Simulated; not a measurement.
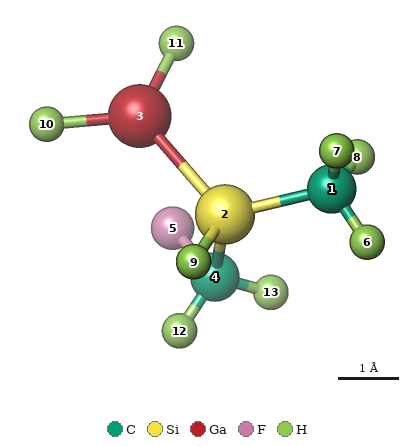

The starting structure (ball-and-stick view, seen at a tilt; atoms are numbered from 1 in the order of the input). Sticks mark near contacts. Bond lengths as drawn: C–F 1.43 Å, C–H 1.09 Å, C–Si 1.88 to 1.92 Å, Ga–H 1.57 Å, Ga–Si 2.41 Å and H–Si 1.49 Å.

## Run report: C2H8FGaSi, molecular dynamics (part 1 of 2)

System: C2H8FGaSi, SMILES C[SiH]([GaH2])CF.
Method: RKS r2SCAN/def2-SVP.

The geometry comes from this level: PBE0-D4/def2-TZVP. Figures and captions count atoms from 1; the log counts them from 0 in places.

The program's output
```
Functional definition: r2SCAN
  name "r2SCAN"
  cite "Furness, Kaplan, Ning, Perdew & Sun, J. Phys. Chem. Lett. 11, 8208 (2020) doi:10.1021/acs.jpclett.0c02405"
  cite "Furness, Kaplan, Ning, Perdew & Sun, J. Phys. Chem. Lett. 11, 9248 (2020) doi:10.1021/acs.jpclett.0c03077"
  parent r2scan
  parameter k0 = 0.174
  parameter k1 = 0.065
  parameter a1 = 4.9479
  exchange = r2scan_x(k0 = k0, k1 = k1, a1 = a1)
  correlation = r2scan_c
1479 factors; their error is unknown
mean field evaluation 1: about -65152.7584 eV, gradient 5.8e1 eV
mean field evaluation 2: about -65146.5861 eV, gradient 7.4e1 eV
mean field evaluation 4: about -65160.2913 eV, gradient 2.9e0 eV
mean field evaluation 8: about -65160.3085 eV, gradient 1.1e-1 eV
mean field evaluation 16: about -65160.2235 eV, gradient 3.7e-4 eV
mean field -65160.22347093 eV, -2394.5940453710 hartree, gradient 2.3e-5 eV, S^2 0.000000; 0 other end points of the search recorded, 0 dependent functions left out
the calculation of the forces begins
reference -65160.22348455 eV, -2394.5940458715 hartree; 37, 37 occupied and 95, 95 virtual orbitals, 1479 factors
md step     0: t =     0.00 fs  T =   300.0 K  F+E_penalty+E_count = -65160.22347093 eV  E_kin = 0.426558 eV  conserved = -65159.79691294 eV  (29 SCF iters)
these checks for a lower state are left out or cut short: starts, cluster_reference, orbital_swaps, neighbouring_geometries, increment
1479 factors; their error is unknown
mean field -65160.21187449 eV, -2394.5936192096 hartree, gradient 2.6e-5 eV, S^2 0.000000; 0 other end points of the search recorded, 0 dependent functions left out
the calculation of the forces begins
reference -65160.21188810 eV, -2394.5936197096 hartree; 37, 37 occupied and 95, 95 virtual orbitals, 1479 factors
md step     1: t =     0.50 fs  T =   292.0 K  F+E_penalty+E_count = -65160.21187449 eV  E_kin = 0.415181 eV  conserved = -65159.79669310 eV  (31 SCF iters)
[... from here on the SCF iterations and repeated set-up lines of each step are left out, up to the last step ...]
md step     2: t =     1.00 fs  T =   278.4 K  F+E_penalty+E_count = -65160.19219851 eV  E_kin = 0.395882 eV  conserved = -65159.79631612 eV  (31 SCF iters)
md step     3: t =     1.50 fs  T =   263.4 K  F+E_penalty+E_count = -65160.17038142 eV  E_kin = 0.374454 eV  conserved = -65159.79592701 eV  (31 SCF iters)
md step     4: t =     2.00 fs  T =   250.9 K  F+E_penalty+E_count = -65160.15248788 eV  E_kin = 0.356797 eV  conserved = -65159.79569116 eV  (31 SCF iters)
md step     5: t =     2.50 fs  T =   243.7 K  F+E_penalty+E_count = -65160.14219605 eV  E_kin = 0.346492 eV  conserved = -65159.79570445 eV  (31 SCF iters)
md step     6: t =     3.00 fs  T =   241.5 K  F+E_penalty+E_count = -65160.13934671 eV  E_kin = 0.343407 eV  conserved = -65159.79593945 eV  (31 SCF iters)
md step     7: t =     3.50 fs  T =   242.0 K  F+E_penalty+E_count = -65160.14034614 eV  E_kin = 0.344080 eV  conserved = -65159.79626604 eV  (31 SCF iters)
md step     8: t =     4.00 fs  T =   241.6 K  F+E_penalty+E_count = -65160.14010844 eV  E_kin = 0.343576 eV  conserved = -65159.79653257 eV  (31 SCF iters)
md step     9: t =     4.50 fs  T =   237.5 K  F+E_penalty+E_count = -65160.13438054 eV  E_kin = 0.337741 eV  conserved = -65159.79663961 eV  (31 SCF iters)
md step    10: t =     5.00 fs  T =   228.4 K  F+E_penalty+E_count = -65160.12132574 eV  E_kin = 0.324758 eV  conserved = -65159.79656755 eV  (31 SCF iters)
md step    11: t =     5.50 fs  T =   214.9 K  F+E_penalty+E_count = -65160.10189483 eV  E_kin = 0.305533 eV  conserved = -65159.79636191 eV  (31 SCF iters)
md step    12: t =     6.00 fs  T =   199.1 K  F+E_penalty+E_count = -65160.07918233 eV  E_kin = 0.283085 eV  conserved = -65159.79609729 eV  (31 SCF iters)
md step    13: t =     6.50 fs  T =   183.9 K  F+E_penalty+E_count = -65160.05728556 eV  E_kin = 0.261438 eV  conserved = -65159.79584739 eV  (32 SCF iters)
md step    14: t =     7.00 fs  T =   171.9 K  F+E_penalty+E_count = -65160.04013151 eV  E_kin = 0.244461 eV  conserved = -65159.79567013 eV  (32 SCF iters)
md step    15: t =     7.50 fs  T =   165.2 K  F+E_penalty+E_count = -65160.03053070 eV  E_kin = 0.234927 eV  conserved = -65159.79560323 eV  (32 SCF iters)
md step    16: t =     8.00 fs  T =   164.5 K  F+E_penalty+E_count = -65160.02954652 eV  E_kin = 0.233882 eV  conserved = -65159.79566500 eV  (32 SCF iters)
md step    17: t =     8.50 fs  T =   169.0 K  F+E_penalty+E_count = -65160.03619584 eV  E_kin = 0.240344 eV  conserved = -65159.79585184 eV  (32 SCF iters)
md step    18: t =     9.00 fs  T =   176.8 K  F+E_penalty+E_count = -65160.04752131 eV  E_kin = 0.251388 eV  conserved = -65159.79613318 eV  (30 SCF iters)
md step    19: t =     9.50 fs  T =   184.7 K  F+E_penalty+E_count = -65160.05911235 eV  E_kin = 0.262667 eV  conserved = -65159.79644543 eV  (32 SCF iters)
md step    20: t =    10.00 fs  T =   189.5 K  F+E_penalty+E_count = -65160.06613559 eV  E_kin = 0.269437 eV  conserved = -65159.79669835 eV  (31 SCF iters)
md step    21: t =    10.50 fs  T =   188.5 K  F+E_penalty+E_count = -65160.06477192 eV  E_kin = 0.267978 eV  conserved = -65159.79679430 eV  (31 SCF iters)
md step    22: t =    11.00 fs  T =   180.8 K  F+E_penalty+E_count = -65160.05370530 eV  E_kin = 0.257034 eV  conserved = -65159.79667131 eV  (31 SCF iters)
md step    23: t =    11.50 fs  T =   167.9 K  F+E_penalty+E_count = -65160.03502359 eV  E_kin = 0.238677 eV  conserved = -65159.79634653 eV  (31 SCF iters)
md step    24: t =    12.00 fs  T =   153.3 K  F+E_penalty+E_count = -65160.01388310 eV  E_kin = 0.217949 eV  conserved = -65159.79593416 eV  (31 SCF iters)
md step    25: t =    12.50 fs  T =   141.4 K  F+E_penalty+E_count = -65159.99671347 eV  E_kin = 0.201105 eV  conserved = -65159.79560839 eV  (31 SCF iters)
md step    26: t =    13.00 fs  T =   135.8 K  F+E_penalty+E_count = -65159.98855834 eV  E_kin = 0.193042 eV  conserved = -65159.79551628 eV  (31 SCF iters)
md step    27: t =    13.50 fs  T =   137.3 K  F+E_penalty+E_count = -65159.99085021 eV  E_kin = 0.195155 eV  conserved = -65159.79569494 eV  (31 SCF iters)
md step    28: t =    14.00 fs  T =   144.0 K  F+E_penalty+E_count = -65160.00084345 eV  E_kin = 0.204791 eV  conserved = -65159.79605279 eV  (31 SCF iters)
md step    29: t =    14.50 fs  T =   152.3 K  F+E_penalty+E_count = -65160.01298314 eV  E_kin = 0.216555 eV  conserved = -65159.79642766 eV  (31 SCF iters)
md step    30: t =    15.00 fs  T =   158.0 K  F+E_penalty+E_count = -65160.02136328 eV  E_kin = 0.224688 eV  conserved = -65159.79667480 eV  (31 SCF iters)
md step    31: t =    15.50 fs  T =   158.4 K  F+E_penalty+E_count = -65160.02197478 eV  E_kin = 0.225250 eV  conserved = -65159.79672446 eV  (32 SCF iters)
md step    32: t =    16.00 fs  T =   152.8 K  F+E_penalty+E_count = -65160.01384926 eV  E_kin = 0.217262 eV  conserved = -65159.79658767 eV  (32 SCF iters)
md step    33: t =    16.50 fs  T =   142.5 K  F+E_penalty+E_count = -65159.99895797 eV  E_kin = 0.202629 eV  conserved = -65159.79632868 eV  (32 SCF iters)
md step    34: t =    17.00 fs  T =   130.3 K  F+E_penalty+E_count = -65159.98125702 eV  E_kin = 0.185227 eV  conserved = -65159.79602993 eV  (32 SCF iters)
md step    35: t =    17.50 fs  T =   119.3 K  F+E_penalty+E_count = -65159.96540380 eV  E_kin = 0.169637 eV  conserved = -65159.79576669 eV  (32 SCF iters)
md step    36: t =    18.00 fs  T =   112.5 K  F+E_penalty+E_count = -65159.95553962 eV  E_kin = 0.159942 eV  conserved = -65159.79559772 eV  (32 SCF iters)
md step    37: t =    18.50 fs  T =   111.7 K  F+E_penalty+E_count = -65159.95433330 eV  E_kin = 0.158773 eV  conserved = -65159.79555984 eV  (32 SCF iters)
md step    38: t =    19.00 fs  T =   117.2 K  F+E_penalty+E_count = -65159.96237503 eV  E_kin = 0.166708 eV  conserved = -65159.79566680 eV  (29 SCF iters)
md step    39: t =    19.50 fs  T =   128.0 K  F+E_penalty+E_count = -65159.97797096 eV  E_kin = 0.182069 eV  conserved = -65159.79590203 eV  (32 SCF iters)
md step    40: t =    20.00 fs  T =   141.5 K  F+E_penalty+E_count = -65159.99742334 eV  E_kin = 0.201207 eV  conserved = -65159.79621602 eV  (31 SCF iters)
md step    41: t =    20.50 fs  T =   154.3 K  F+E_penalty+E_count = -65160.01585375 eV  E_kin = 0.219328 eV  conserved = -65159.79652553 eV  (31 SCF iters)
md step    42: t =    21.00 fs  T =   163.0 K  F+E_penalty+E_count = -65160.02853974 eV  E_kin = 0.231812 eV  conserved = -65159.79672763 eV  (31 SCF iters)
md step    43: t =    21.50 fs  T =   165.8 K  F+E_penalty+E_count = -65160.03251382 eV  E_kin = 0.235780 eV  conserved = -65159.79673360 eV  (31 SCF iters)
md step    44: t =    22.00 fs  T =   162.7 K  F+E_penalty+E_count = -65160.02789673 eV  E_kin = 0.231382 eV  conserved = -65159.79651444 eV  (31 SCF iters)
md step    45: t =    22.50 fs  T =   156.2 K  F+E_penalty+E_count = -65160.01827219 eV  E_kin = 0.222135 eV  conserved = -65159.79613676 eV  (31 SCF iters)
md step    46: t =    23.00 fs  T =   150.4 K  F+E_penalty+E_count = -65160.00959156 eV  E_kin = 0.213835 eV  conserved = -65159.79575701 eV  (31 SCF iters)
md step    47: t =    23.50 fs  T =   149.2 K  F+E_penalty+E_count = -65160.00775098 eV  E_kin = 0.212196 eV  conserved = -65159.79555548 eV  (31 SCF iters)
md step    48: t =    24.00 fs  T =   154.9 K  F+E_penalty+E_count = -65160.01585862 eV  E_kin = 0.220222 eV  conserved = -65159.79563680 eV  (31 SCF iters)
md step    49: t =    24.50 fs  T =   166.5 K  F+E_penalty+E_count = -65160.03265189 eV  E_kin = 0.236683 eV  conserved = -65159.79596892 eV  (31 SCF iters)
these checks for a lower state are left out or cut short: starts, cluster_reference, orbital_swaps, neighbouring_geometries, increment
1479 factors; their error is unknown
mean field -65160.05298061 eV, -2394.5877799673 hartree, gradient 2.4e-5 eV, S^2 0.000000; 0 other end points of the search recorded, 0 dependent functions left out
the calculation of the forces begins
reference -65160.05299399 eV, -2394.5877804588 hartree; 37, 37 occupied and 95, 95 virtual orbitals, 1479 factors
1479 factors; their error is unknown
mean field evaluation 416: about -65160.1208 eV, gradient 3.1e0 eV
mean field -65160.05298061 eV, -2394.5877799673 hartree, gradient 2.4e-5 eV, S^2 0.000000; 1 other end points of the search recorded, 0 dependent functions left out
the calculation of the forces begins
reference -65160.05299399 eV, -2394.5877804588 hartree; 37, 37 occupied and 95, 95 virtual orbitals, 1479 factors
md step    50: t =    25.00 fs  T =   180.5 K  F+E_penalty+E_count = -65160.05298061 eV  E_kin = 0.256579 eV  conserved = -65159.79640154 eV  (30 SCF iters)
```

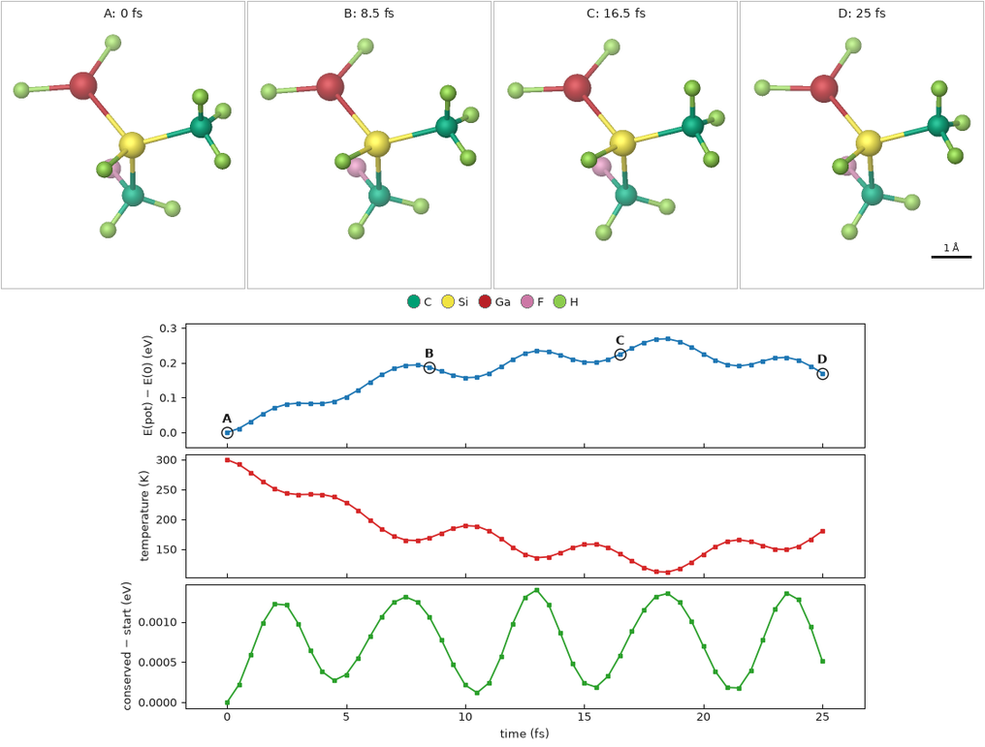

Frames of the molecular dynamics (ball-and-stick, seen at a tilt) above the curves, on which the letters mark them. The trajectory kept here has 51 frames over 25 fs. The temperature starts at 300 K, ranges from 112 to 300 K and averages 146 K over the second half. The potential energy ends 0.170 eV above its first value. The conserved quantity stays within 0.0014 eV. After an unweighted best fit of the last frame on the first, the root-mean-square displacement is 0.17 Å, and H8 has moved furthest (0.32 Å).

```
Total energy: -65160.05299399 eV, -2394.5877804588 hartree
Atom 0 at    -1.886846     0.007765     0.428412 Å, force     0.327118     0.760260     0.798315 eV/Å
Atom 1 at    -0.022543    -0.068222     0.694277 Å, force    -0.808220     1.316742     1.124417 eV/Å
Atom 2 at     1.188795    -1.649817    -0.364955 Å, force     1.027554    -1.278150    -1.001066 eV/Å
Atom 3 at     0.819919     1.270257    -0.424567 Å, force     1.065886    -0.654211     0.344018 eV/Å
Atom 4 at     1.657321     0.443895    -1.302641 Å, force    -0.161915     0.039516     0.034964 eV/Å
Atom 5 at    -2.350762     0.830946     1.015354 Å, force     0.160908    -0.176749    -0.276641 eV/Å
Atom 6 at    -2.365329    -0.907897     0.747627 Å, force    -0.317847    -0.625511     0.091049 eV/Å
Atom 7 at    -2.072331     0.167606    -0.623794 Å, force    -0.318519     0.033404    -0.696649 eV/Å
Atom 8 at     0.273780     0.215124     2.143800 Å, force     0.014218     0.010927    -0.106453 eV/Å
Atom 9 at     2.615386    -2.137294     0.086143 Å, force    -0.050783     0.112640     0.063285 eV/Å
Atom 10 at     0.621185    -2.428154    -1.614064 Å, force    -0.055227     0.088341     0.041664 eV/Å
Atom 11 at     1.541581     1.991311     0.009947 Å, force    -0.398550    -0.119838     0.083403 eV/Å
Atom 12 at     0.131756     1.777724    -1.080746 Å, force    -0.484624     0.492630    -0.500305 eV/Å
Dipole moment:    -0.377268     0.427096     0.184310 e Å
```

Trajectory as extended XYZ (Å, eV, eV/Å), 16 of the 51 frames kept, from step=0 to step=50
```
13
Properties=species:S:1:pos:R:3:forces:R:3 step=0 time_fs=0.0 energy=-65160.22347 temperature=300.0
C    -1.9217    0.0623    0.4332    0.1822  -0.0086   0.0162
Si   -0.0651    0.0023    0.7050    0.0722  -0.1588   0.0450
Ga    1.2244   -1.7250   -0.3752    0.0433   0.1366  -0.0804
C     0.8310    1.3010   -0.3875   -0.0071  -0.2471   0.0100
F     1.6086    0.5456   -1.3211    0.1259  -0.2742  -0.1294
H    -2.3377    1.0277    0.7319   -0.1347   0.2743   0.0871
H    -2.4206   -0.7121    1.0209   -0.1594  -0.2130   0.1587
H    -2.1639   -0.1089   -0.6182   -0.0867  -0.0522  -0.2963
H     0.2277    0.3125    2.1351    0.0238   0.0249   0.1320
H     2.6720   -2.0826    0.1229   -0.0506   0.0119  -0.0145
H     0.6360   -2.4920   -1.6174    0.0180   0.0304   0.0423
H     1.5365    1.9331    0.1553    0.1897   0.2364   0.1878
H     0.1729    1.9361   -0.9848   -0.2166   0.2394  -0.1585
13
Properties=species:S:1:pos:R:3:forces:R:3 step=3 time_fs=1.5 energy=-65160.17038 temperature=263.4
C    -1.9168    0.0566    0.4307    0.2719   0.9688   0.5732
Si   -0.0610   -0.0044    0.7010    0.0838  -0.0428   0.2217
Ga    1.2216   -1.7198   -0.3734    0.2331   0.0322  -0.0869
C     0.8320    1.3034   -0.3946    0.6286  -0.7165   0.8570
F     1.6092    0.5396   -1.3190    0.2387  -0.2423  -0.1422
H    -2.3640    1.0145    0.7582    0.1706  -0.0161  -0.0888
H    -2.4235   -0.6999    1.0023   -0.3811  -0.7965   0.4391
H    -2.1556   -0.0837   -0.6069   -0.2348  -0.1684  -0.9505
H     0.2583    0.2599    2.1423   -0.0471   0.0730   0.0054
H     2.6830   -2.0770    0.1390   -0.2703   0.0374  -0.1218
H     0.6022   -2.4671   -1.6139    0.0902  -0.0071   0.0435
H     1.5326    1.9411    0.1708   -0.0332   0.0398  -0.1173
H     0.1793    1.9027   -0.9889   -0.7502   0.8387  -0.6324
13
Properties=species:S:1:pos:R:3:forces:R:3 step=7 time_fs=3.5 energy=-65160.14035 temperature=242.0
C    -1.9098    0.0517    0.4288   -0.3067   1.0599   0.6721
Si   -0.0553   -0.0135    0.6961    0.0964   0.0864   0.4784
Ga    1.2181   -1.7127   -0.3710    0.3704  -0.0852  -0.1335
C     0.8351    1.3046   -0.4018    0.3958  -0.4683   0.9547
F     1.6105    0.5312   -1.3164    0.3602  -0.1708  -0.1331
H    -2.3926    0.9958    0.7899    0.4645  -0.2324  -0.2641
H    -2.4392   -0.7092    0.9910   -0.1489  -0.6988   0.1804
H    -2.1520   -0.0553   -0.6217   -0.1577  -0.1459  -0.6008
H     0.2973    0.1923    2.1516   -0.1486   0.1455  -0.1789
H     2.6882   -2.0683    0.1561   -0.4254   0.0429  -0.2143
H     0.5603   -2.4342   -1.6077    0.1699  -0.0616   0.0304
H     1.5259    1.9527    0.1867   -0.2137  -0.1415  -0.4458
H     0.1644    1.8850   -1.0141   -0.4561   0.6696  -0.3455
```

Timing: the run behind this (13 atoms in its input) needed 2.6 min (wall time) on 4 threads of Arm Neoverse V1. Command: `dft run in.yaml --threads 4 --pin off --events-out ev --progress --plain --max-ram 10444MiB`. The host was shared, so the time is rough. The program was a development build.
